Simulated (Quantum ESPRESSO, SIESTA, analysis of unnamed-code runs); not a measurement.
# Al_Si in SiC (F-43m): how far do the levels depend on the basis and the program? (SIESTA and Quantum ESPRESSO), part 2 of 3

Question: at which Fermi levels does Al_Si in SiC (F-43m) change its charge, and how much of the answer depends on the basis and the program? The model is a cell of 54 host atoms with 1 Si taken out and 1 Al put in.

SIESTA and Quantum ESPRESSO ; SIESTA numerical-orbital DFT, PBEsol, DZP basis, PseudoDojo 0.4.1 potentials converted to PSML; charged supercells in a uniform background, point-charge correction with alignment at far sites.

So far. Step 2 (Band edges): The gap at this level is 1.23 eV.

## 3. Relaxing each charge state

Level of this step: SIESTA numerical-orbital DFT, PBEsol, DZP basis, PseudoDojo 0.4.1 potentials converted to PSML; relaxation of all atoms of a defect supercell (SIESTA).

Each state starts from the atoms near the defect displaced at random, so that no symmetry of the ideal site is imposed. An odd electron count needs spin polarisation, and the total moment is held fixed to keep the state apart from its neighbours in spin. Charge 0 is shown in full.

The input, defect.fdf:

```
SystemName                      AlSi26C27
SystemLabel                     defect
NumberOfSpecies                 3
NumberOfAtoms                   54
%block ChemicalSpeciesLabel
  1   14 Si
  2    6 C
  3   13 Al
%endblock ChemicalSpeciesLabel
LatticeConstant                 1.0 Ang
%block LatticeVectors
     0.000003000     6.564408000     6.564408000
     6.564408000     0.000003000     6.564408000
     6.564408000     6.564408000     0.000003000
%endblock LatticeVectors
AtomicCoordinatesFormat         Fractional
%block AtomicCoordinatesAndAtomicSpecies
    -0.000348878     0.005135923     0.000777145  1
     0.083332324     0.083332324     0.083332324  2
     0.004675955     0.002805165     0.330001719  1
     0.082425335     0.078165611     0.422157474  2
     0.005165767     0.001537176     0.661510121  1
     0.079357153     0.080515668     0.751026769  2
     0.002878840     0.335726561     0.001247207  1
     0.081845009     0.423059295     0.082081133  2
     0.000001066     0.333334400     0.333334400  1
     0.083332324     0.416665657     0.416665657  2
     0.000001066     0.333334400     0.666667733  1
     0.079859529     0.420174735     0.754082165  2
    -0.001766790     0.664356462    -0.002499699  1
     0.084788878     0.752376747     0.076784297  2
     0.000001066     0.666667733     0.333334400  1
     0.083781319     0.755803123     0.415051677  2
     0.001193033     0.666200333     0.671602354  1
     0.084965309     0.745843370     0.755437539  2
     0.333334400     0.000001066     0.000001066  1
     0.416665657     0.083332324     0.083332324  2
     0.334181817     0.004821394     0.327500456  1
     0.413767130     0.079015123     0.421845643  2
     0.330988870     0.006321006     0.666209426  1
     0.416665657     0.083332324     0.749998991  2
     0.331670419     0.337193475     0.003259299  1
     0.415826327     0.423086424     0.080036997  2
     0.333334400     0.333334400     0.333334400  1
     0.416084448     0.413382751     0.414157268  2
     0.335692052     0.335597218     0.668639020  1
     0.421767852     0.411308642     0.748850916  2
     0.338874964     0.665924007    -0.005159634  1
     0.416665657     0.749998991     0.083332324  2
     0.331069240     0.672108278     0.328726427  1
     0.414263273     0.753592654     0.411675662  2
     0.338589643     0.661542770     0.668038713  3
     0.413793738     0.745650732     0.755157536  2
     0.666667733     0.000001066     0.000001066  1
     0.749998991     0.083332324     0.083332324  2
     0.670526127     0.002220841     0.333436132  1
     0.749998991     0.083332324     0.416665657  2
     0.666667733     0.000001066     0.666667733  1
     0.749998991     0.083332324     0.749998991  2
     0.668253729     0.331437493    -0.004935343  1
     0.749998991     0.416665657     0.083332324  2
     0.665766605     0.334604396     0.338418893  1
     0.753918529     0.413152924     0.412574367  2
     0.665437624     0.327999112     0.668149672  1
     0.751202546     0.413653495     0.755691769  2
     0.666667733     0.666667733     0.000001066  1
     0.749998991     0.749998991     0.083332324  2
     0.662212627     0.663646171     0.336335144  1
     0.755742577     0.751098404     0.412793953  2
     0.660120702     0.669192939     0.669265324  1
     0.749998991     0.749998991     0.749998991  2
%endblock AtomicCoordinatesAndAtomicSpecies
%block kgrid.MonkhorstPack
    2   0   0  0.50
    0   2   0  0.50
    0   0   2  0.50
%endblock kgrid.MonkhorstPack
XC.Functional                   GGA
XC.Authors                      PBEsol
PAO.BasisSize                   DZP
PAO.EnergyShift                 0.005 Ry
Mesh.Cutoff                     300 Ry
Spin                            polarized
%block DM.InitSpin
    18   0.200
    30   0.200
    34   0.200
    35   0.200
    36   0.200
%endblock DM.InitSpin
Spin.Fix                        true
Spin.Total                      1.0
OccupationFunction              FD
ElectronicTemperature           0.01 eV
MaxSCFIterations                150
SCF.MustConverge                true
SCF.Mixer.Method                Pulay
SCF.Mixer.Weight                0.1
SCF.Mixer.History               10
SCF.DM.Tolerance                3.0e-4
SCF.H.Tolerance                 3.0e-3 eV
WriteForces                     true
Charge.Mulliken                 end
SaveRho                         true
SaveElectrostaticPotential      true
Charge.Hirshfeld                end
Charge.Voronoi                  end
MD.TypeOfRun                    Broyden
MD.Steps                        90
MD.MaxForceTol                  0.04 eV/Ang
MD.MaxDispl                     0.15 Ang
WriteCoorStep                   true
AtomCoorFormatOut               Fractional
```

Started as:

```sh
$ OMP_NUM_THREADS=1 siesta defect.fdf > defect.out
```

The program printed:

```text
Version         : 5.4.2

                           ***********************
                           *  WELCOME TO SIESTA  *
                           ***********************

[...]
reinit: Reading from file defect.fdf

reinit: -----------------------------------------------------------------------
reinit: System Name: AlSi26C27
reinit: -----------------------------------------------------------------------
reinit: System Label: defect
reinit: -----------------------------------------------------------------------

[...]
initatom: Reading input for the pseudopotentials and atomic orbitals ----------
Species number:   1 Atomic number:   14 Label: Si
Species number:   2 Atomic number:    6 Label: C
Species number:   3 Atomic number:   13 Label: Al

[... pseudopotential checks and orbital generation ...]

prinput: Basis input

PAO.BasisType split

%block ChemicalSpeciesLabel
    1   14 Si                      # Species index, atomic number, species label
    2    6 C                       # Species index, atomic number, species label
    3   13 Al                      # Species index, atomic number, species label
%endblock ChemicalSpeciesLabel

%block PAO.Basis                 # Define Basis set
# WARNING: This information might be incomplete!
Si                    2                    # Species label, number of l-shells
 n=3   0   2                         # n, l, Nzeta
   5.819      3.988
   1.000      1.000
 n=3   1   2 P   1                   # n, l, Nzeta, Polarization, NzetaPol
   7.489      5.207
   1.000      1.000
C                     2                    # Species label, number of l-shells
 n=2   0   2                         # n, l, Nzeta
   4.859      3.157
   1.000      1.000
 n=2   1   2 P   1                   # n, l, Nzeta, Polarization, NzetaPol
   5.984      3.889
   1.000      1.000
Al                    2                    # Species label, number of l-shells
 n=3   0   2                         # n, l, Nzeta
   6.641      4.635
   1.000      1.000
 n=3   1   2 P   1                   # n, l, Nzeta, Polarization, NzetaPol
[...]
%endblock PAO.Basis

prinput: ----------------------------------------------------------------------

coor:   Atomic-coordinates input format  =     Fractional

[...]
siesta: System type = bulk

initatomlists: Number of atoms, orbitals, and projectors:     54   702   702

[... echo of the settings ...]

siesta: k-grid: Number of k-points = 4
siesta: k-points from Monkhorst-Pack grid
siesta: k-cutoff (effective) =     9.283 Ang
siesta: k-point supercell and displacements
siesta: k-grid:     2     0     0      0.500
siesta: k-grid:     0     2     0      0.500
siesta: k-grid:     0     0     2      0.500

diag: Algorithm                                     = D&C
diag: Absolute tolerance                            =  0.100E-15
diag: Orthogonalization factor                      =  0.100E-05

superc: Internal auxiliary supercell:     3 x     3 x     3  =      27
superc: Number of atoms, orbitals, and projectors:   1458  18954  18954

                     ====================================
                        Begin Broyden opt. move =      0
                     ====================================

[...]
superc: Internal auxiliary supercell:     3 x     3 x     3  =      27
superc: Number of atoms, orbitals, and projectors:   1458  18954  18954

outcell: Unit cell vectors (Ang):
        0.000003    6.564408    6.564408
        6.564408    0.000003    6.564408
        6.564408    6.564408    0.000003

outcell: Cell vector modules (Ang)   :    9.283475    9.283475    9.283475
outcell: Cell angles (23,13,12) (deg):     60.0000     60.0000     60.0000
outcell: Cell volume (Ang**3)        :    565.7394
[...]
Initializing Density Matrix...

[...]
DM filled with atomic data (user-defined):

InitMesh: MESH = 80 x 80 x 80 = 512000
InitMesh: Mesh cutoff (required, used) =   300.000   307.859 Ry

[...]
iscf     Eharris(eV)        E_KS(eV)     FreeEng(eV)     dDmax     Ef_up Ef_dn(eV) dHmax(eV)
   scf:    1    -7151.312268    -7421.004806    -7421.008585  0.902641 -8.326019 -8.695110  9.637920
[...]
scf:    2    -7461.774655    -7442.322454    -7442.327115  0.029907 -7.911872 -8.250989  6.486018
[...]
scf:    3    -7485.116685    -7468.996412    -7468.998910  0.073060 -6.834581 -7.155152  1.697706
[...]
scf:    4    -7471.361821    -7470.695163    -7470.699467  0.019214 -6.628961 -6.963820  1.396139
[...]
scf:    5    -7470.792896    -7470.790363    -7470.795129  0.008991 -6.555953 -6.876744  0.266965
[...]
scf:    6    -7470.824879    -7470.811566    -7470.816309  0.003214 -6.537034 -6.856767  0.108876
[...]
scf:    7    -7470.820056    -7470.816024    -7470.820753  0.000696 -6.535272 -6.853504  0.081015
[...]
scf:    8    -7470.837252    -7470.827720    -7470.832443  0.002970 -6.522047 -6.837993  0.050727
[...]
scf:    9    -7470.830110    -7470.829040    -7470.833750  0.001094 -6.518112 -6.833030  0.017811
[...]
scf:   10    -7470.829211    -7470.829135    -7470.833845  0.000246 -6.518061 -6.832383  0.016773
[...]
spin moment: {S} , |S| = {        0.0        0.0    1.00000 }     1.00000

SCF Convergence by DM+H criterion
[...]
DM extrapolation coefficients:
1   1.00000
New DM after history re-use:

[...]
iscf     Eharris(eV)        E_KS(eV)     FreeEng(eV)     dDmax     Ef_up Ef_dn(eV) dHmax(eV)
   scf:    1    -7472.229331    -7472.227793    -7472.232558  0.000881 -6.542581 -6.843601  0.025096
[...]
scf:    2    -7472.223782    -7472.226612    -7472.231377  0.000641 -6.539267 -6.839175  0.106635
[...]
scf:    3    -7472.228151    -7472.227901    -7472.232667  0.000520 -6.541904 -6.842743  0.003783
[...]
scf:    4    -7472.227911    -7472.227907    -7472.232672  0.000025 -6.541885 -6.842782  0.001364
     spin moment: {S} , |S| = {        0.0        0.0    1.00000 }     1.00000

SCF Convergence by DM+H criterion
[...]
SCF cycle converged after 4 iterations

[...]
siesta: E_KS(eV) =            -7472.2279

siesta: Atomic forces (eV/Ang):
     1   -0.015438    0.007303   -0.007650
     2   -0.011069    0.001958   -0.012047
     3   -0.008822    0.003413   -0.005271
     4   -0.003773   -0.002174   -0.009236
     5    0.010156   -0.017410   -0.007129
     6   -0.016058    0.008161   -0.010656
     7   -0.014383   -0.007827   -0.011999
     8   -0.018461   -0.007910   -0.005615
     9   -0.011847   -0.004124   -0.002326
    10   -0.015884   -0.003398   -0.003052
[...]
50    0.006977    0.006873    0.008689
    51    0.017481    0.000644    0.006780
    52    0.005502   -0.000237    0.003137
    53    0.006232   -0.003883    0.000136
    54    0.001391    0.002073    0.006164
   Tot    0.003833   -0.000149   -0.000788
   Max    0.025182
   Res    0.008765    sqrt( Sum f_i^2 / 3N )
   Max    0.025182    constrained

Stress tensor Voigt[x,y,z,yz,xz,xy] (kbar):      -13.18      -13.01      -12.94       -3.38       -3.27       -3.24
[...]
outcoor: Relaxed atomic coordinates (fractional):
    0.00029918    0.00061924   -0.00016998   1       1  Si
    0.08338815    0.08416689    0.08328220   2       2  C
    0.00033265    0.00036100    0.33353539   1       3  Si
    0.08369565    0.08365914    0.41669037   2       4  C
    0.00081413   -0.00051726    0.66712742   1       5  Si
    0.08369872    0.08375155    0.74986643   2       6  C
    0.00032784    0.33434975   -0.00011746   1       7  Si
    0.08360817    0.41719008    0.08354986   2       8  C
    0.00033978    0.33371518    0.33359406   1       9  Si
    0.08338380    0.41720379    0.41675982   2      10  C
    0.00026401    0.33384208    0.66687401   1      11  Si
    0.08350693    0.41710744    0.75000220   2      12  C
    0.00028648    0.66754586   -0.00041925   1      13  Si
    0.08350445    0.75064587    0.08311183   2      14  C
    0.00001252    0.66732827    0.33326768   1      15  Si
    0.08322804    0.75052395    0.41645511   2      16  C
   -0.00044095    0.66765376    0.66709955   1      17  Si
    0.07273738    0.75334194    0.75339469   2      18  C
    0.33378042    0.00058751   -0.00042642   1      19  Si
    0.41695948    0.08368054    0.08314134   2      20  C
[...]
0.33456568    0.66683796    0.66669644   3      35  Al
[...]
0.66641039    0.33370241    0.33372952   1      45  Si
    0.75033362    0.41645331    0.41683598   2      46  C
    0.66706281    0.33278722    0.66724058   1      47  Si
    0.75022255    0.41679216    0.74996153   2      48  C
    0.66643986    0.66734240   -0.00020162   1      49  Si
    0.75017742    0.74996238    0.08326650   2      50  C
    0.66653194    0.66688750    0.33334356   1      51  Si
    0.74994212    0.74997466    0.41675112   2      52  C
    0.66560295    0.66767087    0.66758631   1      53  Si
    0.75014654    0.74973457    0.74968294   2      54  C

[...]
siesta: Final energy (eV):
siesta:  Band Struct. =   -2723.176055
siesta:       Kinetic =    4218.970659
siesta:       Hartree =     852.563533
[...]
siesta:         Exch. =   -2433.277238
siesta:         Corr. =    -303.715320
[...]
siesta:   Exch.-corr. =   -2736.992558
siesta:  Ion-electron =   -5679.121345
siesta:       Ion-ion =   -4127.648197
[...]
siesta:         Total =   -7472.227907
siesta:      Fermi_up =      -6.541885
siesta:      Fermi_dn =      -6.842782

siesta: Stress tensor (static) (eV/Ang**3):
siesta:    -0.008226   -0.002023   -0.002043
siesta:    -0.002023   -0.008120   -0.002109
siesta:    -0.002043   -0.002109   -0.008074

siesta: Cell volume =        565.739362 Ang**3

siesta: Pressure (static):
siesta:                Solid            Molecule  Units
siesta:           0.00008866          0.00008360  Ry/Bohr**3
siesta:           0.00814007          0.00767601  eV/Ang**3
siesta:          13.04183481         12.29831691  kBar

[...]
mulliken: Qtot =      108.000

[...]
mulliken: Qtot =      107.000

Mulliken Atomic Populations:
Atom #   charge [q] valence [e]      Sz [e]  Species
     1    -0.121096    4.121096    0.001921  Si
     2     0.111472    3.888528    0.015243  C
     3    -0.120708    4.120708    0.001889  Si
     4     0.099516    3.900484    0.016898  C
     5    -0.145884    4.145884    0.009450  Si
     6     0.098779    3.901221    0.014445  C
     7    -0.120840    4.120840    0.001898  Si
     8     0.099557    3.900443    0.016794  C
     9    -0.097099    4.097099    0.002119  Si
    10     0.103768    3.896232    0.011571  C
    11    -0.101768    4.101768    0.002912  Si
    12     0.100251    3.899749    0.015691  C
    13    -0.145642    4.145642    0.009488  Si
    14     0.098585    3.901415    0.014418  C
    15    -0.101910    4.101910    0.002920  Si
    16     0.100306    3.899694    0.015689  C
    17    -0.146423    4.146423    0.004456  Si
    18     0.119291    3.880709    0.094378  C
    19    -0.096892    4.096892    0.002658  Si
    20     0.118578    3.881422    0.053395  C
[...]
35     0.319567    2.680433    0.056701  Al
[...]
45    -0.121346    4.121346    0.001918  Si
    46     0.099664    3.900336    0.016887  C
    47    -0.145575    4.145575    0.009397  Si
    48     0.098724    3.901276    0.014357  C
    49    -0.097182    4.097182    0.002685  Si
    50     0.118623    3.881377    0.052361  C
    51    -0.146118    4.146118    0.009401  Si
    52     0.098601    3.901399    0.014436  C
    53    -0.142176    4.142176    0.005236  Si
    54     0.119240    3.880760    0.032191  C
 Total    -0.000000                1.000000

[...]
Job completed
```

The steps and moves of this run count from the displaced start.

The steps of the relaxation:

```
step  energy less that of the first step (eV)  largest force (eV/Å)
   0                                   0.0000                2.8885
   1                                  -1.1895                1.0126
   2                                  -1.3390                0.4769
   3                                  -1.3787                0.2307
   4                                  -1.3920                0.0842
   5                                  -1.3959                0.0684
   6                                  -1.3987                0.0348
```

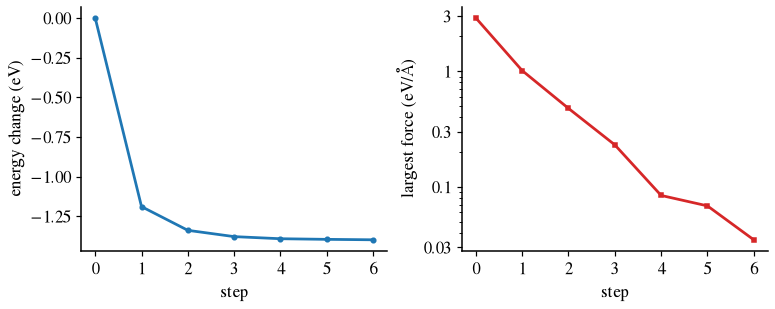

Energy and largest force along the relaxation.

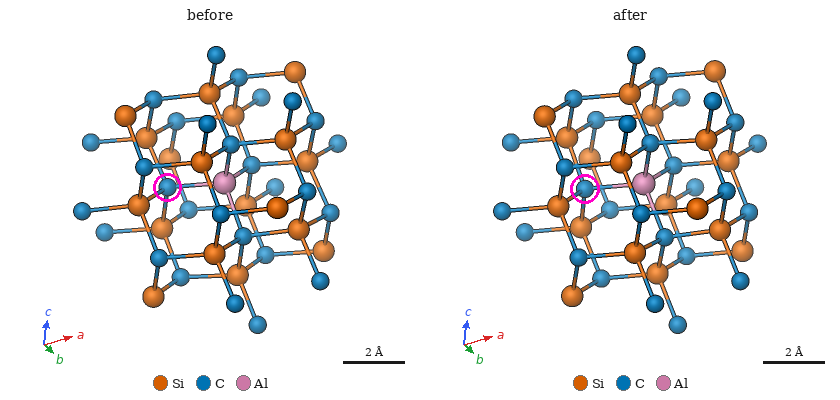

Before and after: the atoms that start within 5 Å of the centre. C18, which moves most, is ringed if it is among them.

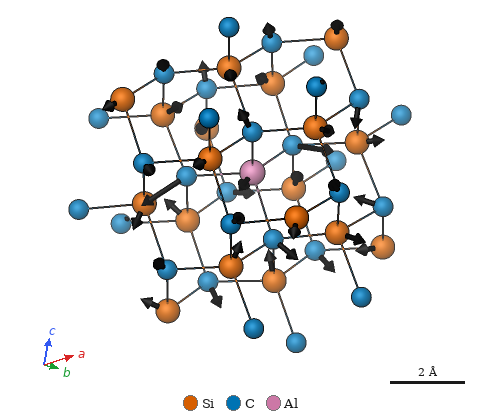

Displacements in the relaxation near the centre, exaggerated; the longest in the cell stands for 0.10 Å.

The atoms that moved most (Å):

```
atom      dx      dy      dz  length
 C18   0.036  -0.094  -0.031   0.105
 C36   0.034   0.024   0.092   0.101
 C34  -0.045  -0.005   0.040   0.060
Si23  -0.040   0.032  -0.025   0.056
Si13   0.035   0.027   0.034   0.056
  C6   0.014   0.021   0.050   0.056
 C30  -0.012   0.024  -0.047   0.054
  C4   0.000  -0.028   0.044   0.052
```

Neighbours of Al35 at the end:

```
atom  distance (Å)
 C36         1.955
 C18         1.985
 C30         1.985
 C34         1.985
Si53         3.081
Si31         3.084
Si23         3.087
Si51         3.088
Si25         3.091
 Si5         3.093
Si21         3.093
Si47         3.094
Si13         3.097
Si29         3.100
Si17         3.104
Si33         3.105
```

Energies on the run's own zero. States near gap, by row:

```
spin  k  band  energy (eV)  filled by count
  up  0   104       -7.338                1
  up  0   105       -7.281                1
  up  0   106        -7.28                1
  up  0   107       -6.828                1
  up  0   108       -6.827                1
  up  0   109       -4.434                0
  up  0   110       -4.433                0
  up  0   111       -4.429                0
  up  0   112       -3.716                0
  up  1   104       -7.542                1
  up  1   105       -7.436                1
  up  1   106       -7.364                1
  up  1   107       -7.096                1
  up  1   108       -6.934                1
  up  1   109       -5.047                0
  up  1   110       -3.835                0
  up  1   111       -3.821                0
  up  1   112       -3.293                0
down  0   103       -7.496                1
down  0   104         -7.3                1
down  0   105       -7.207                1
down  0   106       -7.206                1
down  0   107       -6.728                1
down  0   108       -6.725                0
down  0   109       -4.427                0
down  0   110       -4.426                0
down  0   111       -4.422                0
down  1   103       -7.593                1
down  1   104       -7.509                1
down  1   105       -7.395                1
down  1   106       -7.287                1
down  1   107       -7.056                1
down  1   108       -6.834                0
down  1   109       -5.038                0
down  1   110       -3.821                0
down  1   111       -3.809                0
```

The states that were run, at 2×2×2 shifted by half a step, on 1 MPI rank of AMD EPYC 7R43, shared host:

```
charge  moment (μB)    outcome  structures computed  largest displacement of a host atom from its site (Å)  lowest empty less highest filled level (eV)
    −1            0  converged                    7                                                   0.08                                         1.66
     0            1  converged                    7                                                   0.09                                        -0.11
```

At charge 0 filled and empty levels, counted over both spins and all k-points, touch or overlap: the last carrier shares a level or a band, or the held moment keeps an electron of one spin above an empty level of the other.

Against the host's sites the lattice moves most at charge 0 (0.09 Å); the smallest move among the states is 0.08 Å.

(Part 2 of 3 ends here.)

[Logs are printed without paths, hosts, clocks, repeated set-up lines and the standing remarks that a program may print on its own settings, such as how far it seeks lower states.]

[Hosts, paths, dates, database ids (printed as entryN), source tags and the programs' standing remarks are cut or masked in the printed files.]

[For some hosts the program warned that the k-mesh of the response run may be too coarse for force constants and the static dielectric constant; such warnings are not shown here.]

[Charge tables in the logs are Mulliken or Hirshfeld populations, whose sizes and signs can differ; where basis functions stand at a vacancy, SIESTA counts their charge against the missing atom's valence.]

[In relaxation paths of CP2K, step 0 can be the structure after the first move, since the trajectory file begins there, and the last row can be the final structure solved once more.]

[This study's Quantum ESPRESSO runs used version 7.5.]
